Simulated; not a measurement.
# Mn3AlN: one candidate of a structure search

The task: take a trial cell of Mn3AlN to zero force and stress.

Computed with an electronic-structure code (DFT PBE, scalar-relativistic, plane waves, PAW, unless a step's input says otherwise).

## 1. The starting structure

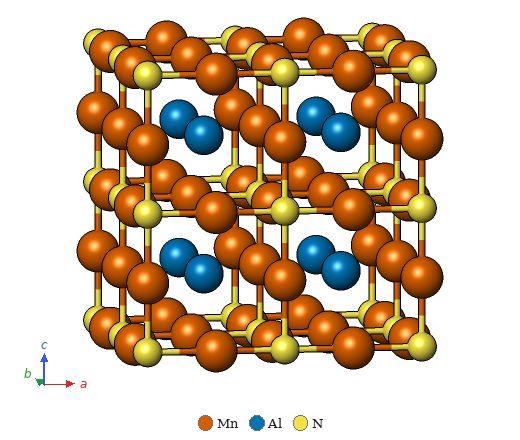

Start, viewed slightly off an axis; manganese orange, aluminium blue, nitrogen yellow. 2×2×2 cells are drawn. Atoms on the faces are drawn again on the opposite ones.

Structure file:

```cif
data_structure
_symmetry_space_group_name_H-M 'Pm-3m'
_symmetry_Int_Tables_number 221
_cell_length_a 3.7696
_cell_length_b 3.7696
_cell_length_c 3.7696
_cell_angle_alpha 90.000
_cell_angle_beta 90.000
_cell_angle_gamma 90.000
_cell_volume 53.57
loop_
_atom_site_label
_atom_site_type_symbol
_atom_site_symmetry_multiplicity
_atom_site_Wyckoff_symbol
_atom_site_fract_x
_atom_site_fract_y
_atom_site_fract_z
_atom_site_occupancy
Mn1 Mn 3 d 0.50000 0.00000 0.00000 1
Al1 Al 1 b 0.50000 0.50000 0.50000 1
N1 N 1 a 0.00000 0.00000 0.00000 1
```

The start is a polymorph listed in a database, not an invented cell.

## 2. A first look at the guess

File input.yaml:

```yaml
crystal:
  lattice:
    - [3.76963997, 0.0, 0.0]
    - [0.0, 3.76963997, 0.0]
    - [0.0, 0.0, 3.76963997]
  atoms:
    - { symbol: Mn, position: [0.5, 0.0, 0.0], spin: 4.0 }
    - { symbol: Mn, position: [0.0, 0.5, 0.0], spin: 4.0 }
    - { symbol: Mn, position: [0.0, 0.0, 0.5], spin: 4.0 }
    - { symbol: Al, position: [0.5, 0.5, 0.5] }
    - { symbol: "N", position: [0.0, 0.0, 0.0] }
basis:
  ecutwfc: 420
kpoints:
  mp_grid: { grid: [4, 4, 4] }
hamiltonian:
  xc: pbe
scf:
  occupations: { method: gaussian, width: 0.1 }
  lower_state_search: "off"
output:
  forces: true
  stress: true
  eigenvalues: true
  populations: true
magnetization:
  spin_polarized: true
```

On the command line:

```sh
$ dft run input.yaml --threads 1 --pin off --max-ram 2560MiB --backend cpu --events-out ev --progress --plain --runs-dir out
```

Output, shortened:

```text
Warning: RAYON_NUM_THREADS=1 ignored (pool sized by the plan → 1); use --threads N
[...]
Pseudopotentials: kind: paw
Pseudopotential: Mn, paw, valence charge 15, recommended cutoff 420 eV (normal), Mn.paw
Pseudopotential: Al, paw, valence charge 3, recommended cutoff 420 eV (normal), Al.paw
Pseudopotential: N, paw, valence charge 5, recommended cutoff 420 eV (normal), N.paw
Functional definition: PBE
[...]
Crystal: 5 atoms, lattice volume = 53.567 Å³
Basis set: ecut = 420 eV, 1021 PW (Γ), exchange–correlation on 54×54×54 points (8 copies of the dense FFT grid, shifted against one another)
Bands: 39, of which v1, the nominal top of the filled ones, is band 27 counted from 1 (26 counted from 0)
Symmetry: 48 space group operations
Space group: Pm-3m (ITA 221), of the structure as read, at distance tolerance 3.8e-5 Å
Magnetic group: BNS 221.92 (UNI 1594), of the structure as read, at distance tolerance 3.8e-5 Å
k-points: 10 of 64
[...]
Starting moments: Σ|m| = 12 μB on 3 of 5 sites
[...]
SCF iter   1: F=—  HF=-12618.725313 eV  |F-HF|=—  |Δ(HF+E_count)|=         —  Δρ=9.65e-2 (↑4.36e-2 ↓9.65e-2)  dr2=3.18e0  dr2_m=1.85e0  M=8.609 μB ∫|m|=9.149 μB  β_m=0.30  ethr=3.10e-3  ⟨swp⟩=7.2  Hψ=2865  notcnv=0
[...]
spin=Collinear: Kerker preconditioning applied to the charge; magnetization (m = ρ↑ − ρ↓) channel mixes plain (no charge-response kernel on spin).
[...]
SCF converged after 15 iterations
Magnetization: 2.9145 μB (27.9573 up, 25.0427 down)
Absolute magnetization: 3.2899 μB (∫|ρ↑−ρ↓|, with the PAW one-centre terms)
Spin contamination: 0.0352 ħ² per cell (⟨S²⟩ above its minimum at these occupations)
Per-site moments (μB) at R_I (Å): [(0.8880979888516107, 0.7774882438125), (0.88809798885161, 0.7774882438125), (0.8880979888516107, 0.7774882438125), (-0.06774650568336311, 1.0995344189852772), (-0.07081716349998535, 0.7774882438125)]
Free energy (F): -12619.870619 eV
[...]
E sigma→0 (E₀):  -12619.863415 eV
Entropy (-TS):   -0.014408 eV (-2.882 meV/atom)
Fermi energy:    16.250783 eV
[...]
--- Forces (eV/Å), atoms counted from 1 ---
  atom   1  Mn     0.00000000    -0.00000000    -0.00000000
  atom   2  Mn     0.00000000    -0.00000000    -0.00000000
  atom   3  Mn     0.00000000    -0.00000000    -0.00000000
  atom   4  Al     0.00000000    -0.00000000     0.00000000
  atom   5  N     -0.00000000     0.00000000     0.00000000
[...]
--- Stress (GPa, compression-positive) ---
       -1.077597       0.000000      -0.000000
       -0.000000      -1.077597       0.000000
        0.000000       0.000000      -1.077597
  P = ⅓ Tr σ = -1.0776 GPa (-10.776 kbar)
--- Band table (eV; the first three rows and the last of 20) ---
[...]
--- Löwdin populations: 5 sites ---
  site symbol       q [e]    m [muB]
     0     Mn     14.5106     1.0613
     1     Mn     14.5106     1.0613
     2     Mn     14.5106     1.0613
     3     Al      3.5084    -0.1756
     4      N      5.5730    -0.0895
  spilling = 0.007301 (of n_electrons = 53.000000)
```

Run time: 5.2 s. Hardware: 1 thread of Arm Neoverse V1, shared host; peak memory 0.31 GiB.

By site:

| atom | moment in the atom's sphere (μB) | Löwdin electrons |
| --- | --- | --- |
| Mn1 | 0.89 | 14.51 |
| Mn2 | 0.89 | 14.51 |
| Mn3 | 0.89 | 14.51 |
| Al4 | -0.07 | 3.51 |
| N5 | -0.07 | 5.57 |

The Löwdin counts miss 0.39 of the 53 electrons, which the atomic orbitals do not span, so they are no charges.

From the probe: pressure -1.1 GPa, largest force 0.00 eV/Å, gap on this mesh none (metal). The coarse relaxation is skipped.

## 3. Relaxation on the finer mesh

File input.yaml:

```yaml
crystal:
  lattice:
    - [3.76963997, 0.0, 0.0]
    - [0.0, 3.76963997, 0.0]
    - [0.0, 0.0, 3.76963997]
  atoms:
    - { symbol: Mn, position: [0.5, 0.0, 0.0], spin: 0.98 }
    - { symbol: Mn, position: [0.0, 0.5, 0.0], spin: 0.98 }
    - { symbol: Mn, position: [0.0, 0.0, 0.5], spin: 0.98 }
    - { symbol: Al, position: [0.5, 0.5, 0.5] }
    - { symbol: "N", position: [0.0, 0.0, 0.0] }
basis:
  ecutwfc: 420
kpoints:
  mp_grid: { grid: [10, 10, 10] }
hamiltonian:
  xc: pbe
scf:
  occupations: { method: gaussian, width: 0.1 }
output:
  forces: true
  stress: true
  eigenvalues: true
  populations: true
magnetization:
  spin_polarized: true
relax:
  adjacent_minimum: "off"
  f_tol: 0.01
  max_steps: 80
  cell: { stress_tol: 0.05 }
```

On the command line:

```sh
$ dft run input.yaml --threads 1 --pin off --max-ram 2560MiB --backend cpu --events-out ev --progress --plain --runs-dir out
```

Output, shortened:

```text
Warning: RAYON_NUM_THREADS=1 ignored (pool sized by the plan → 1); use --threads N
[...]
Pseudopotentials: kind: paw
Pseudopotential: Mn, paw, valence charge 15, recommended cutoff 420 eV (normal), Mn.paw
Pseudopotential: Al, paw, valence charge 3, recommended cutoff 420 eV (normal), Al.paw
Pseudopotential: N, paw, valence charge 5, recommended cutoff 420 eV (normal), N.paw
Functional definition: PBE
[...]
Crystal: 5 atoms, lattice volume = 53.567 Å³
Basis set: ecut = 420 eV, 1021 PW (Γ), exchange–correlation on 54×54×54 points (8 copies of the dense FFT grid, shifted against one another)
Bands: 34, of which v1, the nominal top of the filled ones, is band 27 counted from 1 (26 counted from 0)
Symmetry: 48 space group operations
Space group: Pm-3m (ITA 221), of the structure as read, at distance tolerance 3.8e-5 Å
Magnetic group: BNS 221.92 (UNI 1594), of the structure as read, at distance tolerance 3.8e-5 Å
[...]
  cell:  # Å, volume = 53.2384 Å³
    - [3.761910228661456, 1.8375327692053996e-34, 8.827178911774831e-35]
    - [1.8375327692053996e-34, 3.761910228661456, 0.0]
    - [8.827178911774831e-35, 0.0, 3.761910228661456]
  atoms:
    - { symbol: Mn, position: [0.5000000000000001, 3.991449530862828e-38, 1.2972210975977594e-37] }
    - { symbol: Mn, position: [1.596579812520518e-37, 0.5000000000000001, 9.646003033426445e-38] }
    - { symbol: Mn, position: [1.596579812365618e-37, -1.9292006066267216e-37, 0.5000000000000001] }
    - { symbol: Al, position: [0.5000000000000001, 0.5000000000000001, 0.5000000000000001] }
    - { symbol: N, position: [-9.047285603656695e-37, -2.927062989464574e-37, 4.6566911195033966e-38] }
--- Löwdin populations: 5 sites ---
  site symbol       q [e]    m [muB]
     0     Mn     14.5163     1.0207
     1     Mn     14.5163     1.0207
     2     Mn     14.5163     1.0207
     3     Al      3.4978    -0.1678
     4      N      5.5679    -0.0905
  spilling = 0.007273 (of n_electrons = 53.000000)
```

It took 67 s on 1 thread of Arm Neoverse V1, shared host; peak memory 0.45 GiB.

The steps of the relaxation:

```
step  E - E(step 1) (eV/cell)  largest force component (eV/Å)  pressure (GPa)  volume (Å³)
   1                   0.0000                          0.0000           -1.44        53.57
   2                  -0.0015                          0.0000           -0.58        53.37
   3                  -0.0019                          0.0000            0.00        53.24
   4                  -0.0015                          0.0000           -0.01        53.24
```

Step 1 is the start. Step 4 repeats the geometry before it on a plane-wave basis chosen anew for that cell, so its energy need not be comparable with the rows above.

|  | before | after | change |
| --- | --- | --- | --- |
| a (Å) | 3.770 | 3.762 | -0.2 % |
| b (Å) | 3.770 | 3.762 | -0.2 % |
| c (Å) | 3.770 | 3.762 | -0.2 % |
| volume (Å³/atom) | 10.71 | 10.65 | -0.6 % |
| shortest distance (Å) | 1.885 | 1.881 | -0.2 % |
| space group (0.01 Å) | Pm-3m | Pm-3m | same |

Forces and stress were held to the start's 48 operations: a distortion of lower symmetry was not tested.

Per atom:

| atom | moment in the atom's sphere (μB) | Löwdin electrons |
| --- | --- | --- |
| Mn1 | 0.85 | 14.52 |
| Mn2 | 0.85 | 14.52 |
| Mn3 | 0.85 | 14.52 |
| Al4 | -0.06 | 3.50 |
| N5 | -0.07 | 5.57 |

The Löwdin counts miss 0.39 of the 53 electrons, which the atomic orbitals do not span, so they are no charges.

## 4. Variant: dispersion d3bj

input.yaml, as its differences from that of step 3:

```diff
@@ -17,2 +17,3 @@
   xc: pbe
+  dispersion: d3bj
 scf:
@@ -21,5 +22,4 @@
   forces: true
+  eigenvalues: true
   stress: true
-  eigenvalues: true
-  populations: true
 magnetization:
```

On the command line:

```sh
$ dft run input.yaml --threads 1 --pin off --max-ram 2560MiB --backend cpu --events-out ev --progress --plain --runs-dir out
```

Output, shortened:

```text
Warning: RAYON_NUM_THREADS=1 ignored (pool sized by the plan → 1); use --threads N
[...]
Pseudopotentials: kind: paw
Pseudopotential: Mn, paw, valence charge 15, recommended cutoff 420 eV (normal), Mn.paw
Pseudopotential: Al, paw, valence charge 3, recommended cutoff 420 eV (normal), Al.paw
Pseudopotential: N, paw, valence charge 5, recommended cutoff 420 eV (normal), N.paw
Functional definition: PBE
[...]
Crystal: 5 atoms, lattice volume = 53.567 Å³
Basis set: ecut = 420 eV, 1021 PW (Γ), exchange–correlation on 54×54×54 points (8 copies of the dense FFT grid, shifted against one another)
Bands: 34, of which v1, the nominal top of the filled ones, is band 27 counted from 1 (26 counted from 0)
Symmetry: 48 space group operations
Space group: Pm-3m (ITA 221), of the structure as read, at distance tolerance 3.8e-5 Å
Magnetic group: BNS 221.92 (UNI 1594), of the structure as read, at distance tolerance 3.8e-5 Å
[...]
        0.000000      -0.001172      -0.000000
       -0.000000      -0.000000      -0.001172
  P = ⅓ Tr σ = -0.0012 GPa (-0.012 kbar)
--- Band table (eV; the first three rows and the last of 112) ---
[...]
--- Relaxed structure (5 steps of the walk, 5 accepted, 2 SCFs on fresh bases) ---
  F+E_penalty+E_count = -12621.55754595 eV   max|allowed force component| = 9.585e-30 eV/Å   (the final SCF, on the basis selected at the relaxed cell)
  cell:  # Å, volume = 52.0822 Å³
    - [3.7344774946633037, 1.3015073452304365e-34, -6.219148778750448e-35]
    - [1.755404897227942e-36, 3.7344774946633037, -3.209883240645393e-35]
    - [-6.219148778750448e-35, -3.209883240645393e-35, 3.7344774946633037]
  atoms:
    - { symbol: Mn, position: [0.5, 3.0601113073427842e-37, 4.12449784874947e-37] }
    - { symbol: Mn, position: [7.45070579145398e-37, 0.5, -1.197434859297971e-37] }
    - { symbol: Mn, position: [-1.3837025041171425e-36, -4.922787755166413e-37, 0.5] }
    - { symbol: Al, position: [0.5, 0.5, 0.5] }
    - { symbol: N, position: [-1.3837025040989908e-36, 3.06011130710804e-37, 2.128773083233498e-37] }
```

Wall time 1.8 min (1 thread of Arm Neoverse V1, shared host); peak memory 0.45 GiB.

| run | ending | energy change | pressure (GPa) | gap (eV) | abs. moment (μB) | force (eV/Å) | cycles | time |
| --- | --- | --- | --- | --- | --- | --- | --- | --- |
| step 3 | converged | 0 | 0.0 | 0.00 | 3.16 | 0.00 | - | 67 s |
| variant | converged | -335.6 meV/atom (offset of the dispersion model) | 0.0 | 0.00 | 3.06 | 0.00 | - | 1.8 min |

Changing the dispersion term moves the energy by -335.6 meV/atom, and the absolute moment goes from 3.16 to 3.06 μB and the final volume goes from 53.24 to 52.08 Å³. The dispersion term adds attraction between atoms. Cost: 1.8 min against 67 s.

## 5. Summary of results

| quantity | value |
| --- | --- |
| symmetry at the end (tolerance 0.05 Å) | space group Pm-3m (No. 221) |
| conventional cell | a = 3.762 Å, b = 3.762 Å, c = 3.762 Å, α = 90.00°, β = 90.00°, γ = 90.00° |
| volume | 10.65 Å³/atom |
| energy over the elements (uncorrected; H, N, O, F and Cl as molecules) | -0.36 eV/atom |
| gap on the mesh | none (metal) |
| total moment | 2.80 μB/cell |

**Reading.** The space group Pm-3m (No. 221) is kept, and the volume per atom shrinks by 0.6 % from the first guess. It lies below the elements, which doesn't yet make it stable: competing phases were not computed in this session. No finished test with a distortion of lower symmetry is shown, so the end may be a saddle point. Other magnetic orders were not searched.
